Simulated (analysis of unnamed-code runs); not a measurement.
# Polaron hop: hole on O in BaMnO₃

In BaMnO₃ (P6₃mc) one electron was removed, and the hole traps itself on an O atom with the lattice distorted round it. The picture follows the energy (PBEsol+U, 60 atoms) while all atoms move in a straight line from the structure with the hole on one atom to that with it on another, 2.8 Å away, keeping the lowest state found at each point.

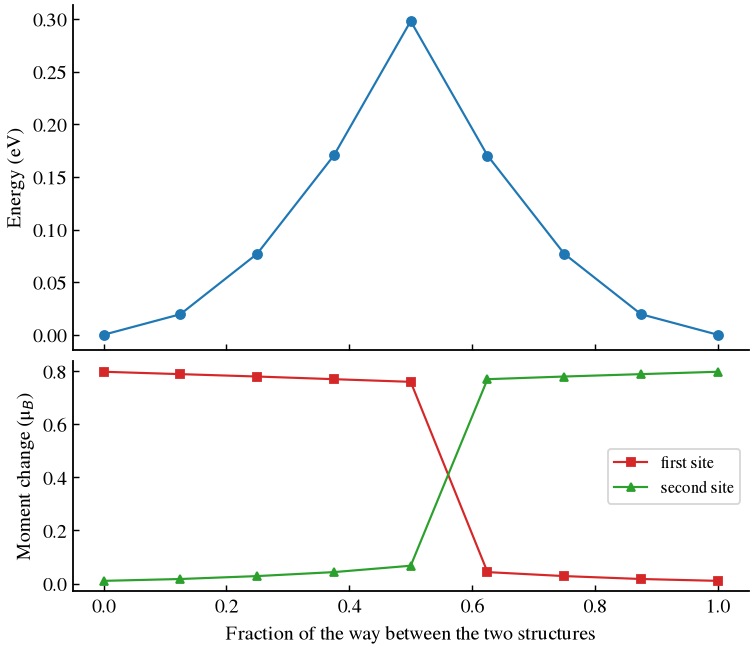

The energy rises to about 0.30 eV, where the state with the hole on the first atom crosses that with it on the second, 0.50 of the way along, and both ends are alike. At the start the hole sits on the first O atom, whose moment differs from that in the host by 0.80 μB; at the end it sits on the second. The straight line between the structures isn't the lowest path, and only a few of its points were run, so this is a rough figure for the barrier. Both the trapping and the barrier depend on the U that was chosen.

Values given without a source come from calculations.

Wall times in the study that this comes from, which may hold more runs than are used here (PBEsol+U, spin-polarised, BaMnO3, 60 atoms, k-mesh 1×1×1, cutoff 420 eV), all on 4 threads of Intel Xeon Platinum 8375C at 2.90GHz (Ice Lake), shared host:

| run | charge | runs | wall time |
| --- | --- | --- | --- |
| relaxation of atoms | 0 | 1 | 59 s |
| relaxation of atoms | +1 | 2 | 2.6 min each |
| SCF, from a saved state | +1 | 10 | 21 to 22 s each |
| SCF | +1 | 1 | 43 s |

Each time is that of one step. Some steps read the files of earlier runs, which need not all be listed here.
